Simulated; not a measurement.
**MgS (P6_3mc): band gap under exact exchange from a Python script**

A script is to give the band gap under exact exchange; the system is MgS (P6_3mc).

Computed with an electronic-structure code through its Python package. The levels of theory stand in the script.

**1. The structure**

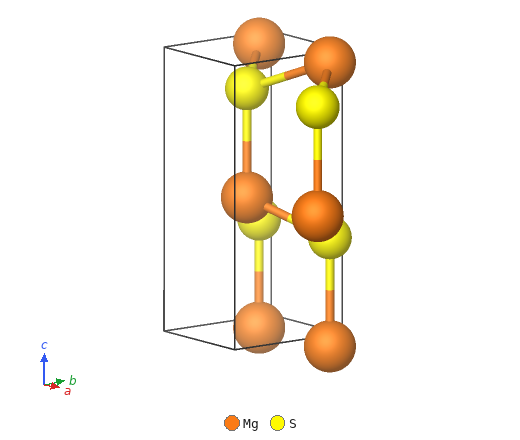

The starting structure, viewed slightly off an axis; magnesium orange, sulfur yellow. 2×1×1 cells are drawn. Atoms on cell faces are repeated.

No structure file is read: the coordinates are typed or built in the script.

**2. The script**

File mgs.py:

```python
"""Exact exchange and the gap of MgS."""

import dft
import numpy as np


def count_gap(report):
    # lowest empty less highest filled band, counting bands; zero where they overlap
    return max(report.get("gap_by_band_count_ev") or 0.0, 0.0)

mgs = (
    dft.Lattice.from_parameters(4.034622, 4.034622, 6.432294, alpha=90.0, beta=90.0, gamma=120.0)
    .atom("Mg", (2 / 3, 1 / 3, 0.495755))
    .atom("Mg", (1 / 3, 2 / 3, 0.995755))
    .atom("S", (1 / 3, 2 / 3, 0.379244))
    .atom("S", (2 / 3, 1 / 3, 0.879244))
)

model = (
    mgs.calculation()
    .occupations("fixed")
    .kpoints(3, 3, 2, center="gamma")
    .scf(max_iterations=150)
    .basis(39 * dft.Ry, density_ratio=6)
    .band_table()
)
rows = []
for value in ["pbesol", "b3lyp", "r2scanh"]:
    summary = model.functional(value).run().report
    width = summary["fermi_energy_ev"] - min(e for e in summary["eigenvalues_ev"][0] if e > summary["fermi_energy_ev"] - 10)
    rows.append((value, count_gap(summary), width, summary.get("hybrid", {}).get("n_outer", 0), summary["n_iterations"]))
lines = [",".join(["functional", "gap by band count eV", "E_F less lowest level within 10 eV (first k)", "exchange loops", "iterations"])] + [",".join(f"{v:.4f}" if isinstance(v, float) else str(v) for v in row) for row in rows]
print("\n".join(lines))
with open("hybrid.csv", "w") as handle:
    handle.write("\n".join(lines) + "\n")
```

**3. The calls as engine input**

The engine receives this input (first run):

```yaml
crystal:
  lattice:
    a: 4.034622
    b: 4.034622
    c: 6.432294
    alpha: 90.0
    beta: 90.0
    gamma: 120.0
  atoms:
    - { symbol: Mg, position: [0.6666666666666666, 0.3333333333333333, 0.495755] }
    - { symbol: Mg, position: [0.3333333333333333, 0.6666666666666666, 0.995755] }
    - { symbol: S, position: [0.3333333333333333, 0.6666666666666666, 0.379244] }
    - { symbol: S, position: [0.6666666666666666, 0.3333333333333333, 0.879244] }
basis:
  ecutwfc: 530.622031796766
  ecutrho_ratio: 6
kpoints:
  mp_grid:
    grid: [3, 3, 2]
    shift: [0.0, 0.0, 0.0]
hamiltonian:
  xc: pbesol
scf:
  max_iter: 150
  occupations:
    method: fixed
output:
  eigenvalues: true
```

**4. Running it**

Command:

```sh
python mgs.py
```

The program printed:

```text
functional,gap by band count eV,E_F less lowest level within 10 eV (first k),exchange loops,iterations
pbesol,3.2575,3.2822,0,7
b3lyp,4.9611,3.4265,2,9
r2scanh,4.6932,3.3830,2,10
```

Run time: 31 s. Hardware: 1 thread of Arm Neoverse V2, shared host; peak memory 1.2 GiB.

**5. Inputs of later runs**

The engine's inputs for the other runs:

Run 2, against run 1:

```diff
@@ -22 +22 @@
-  xc: pbesol
+  xc: b3lyp
```

Run 3, against run 1:

```diff
@@ -22 +22 @@
-  xc: pbesol
+  xc: r2scanh
```

**6. The runs side by side**

One row for each of the 3 runs:

```
run  functional  energy (eV/atom)  gap on the mesh (eV)  SCF cycles  CPU time (s)
  1      pbesol        -1399.8679                  3.26           7           1.1
  2       b3lyp        -1418.7724                  4.96           9            11
  3     r2scanh        -1417.6755                  4.69          10            17
```

Totals hang on functional and potentials, so only runs at one level compare.

**7. What came out**

| quantity | value |
| --- | --- |
| runs compared | 3 |
| gap on the mesh | 3.26 (pbesol) to 4.96 eV (b3lyp) |

What this shows: PBEsol gives 3.26 eV, B3LYP gives 4.96 eV and r2SCANh gives 4.69 eV. The widest is 1.70 eV above the narrowest. Reading the output:
- Along an axis with an odd division the mesh misses the point at one half; a gap read on a finite mesh is an upper bound on this functional's gap.
- The Fermi level of a run with fixed occupations marks the highest occupied state on its mesh, not mid-gap.
- Energy and stress may still move on a finer k-point mesh.
- The structure comes from a database of computed cells and needn't be a stable or known phase.
- Gaps and levels are Kohn-Sham values on a finite set of k-points.
- Gaps are read on a coarse mesh, so the true band edges can lie between its points.
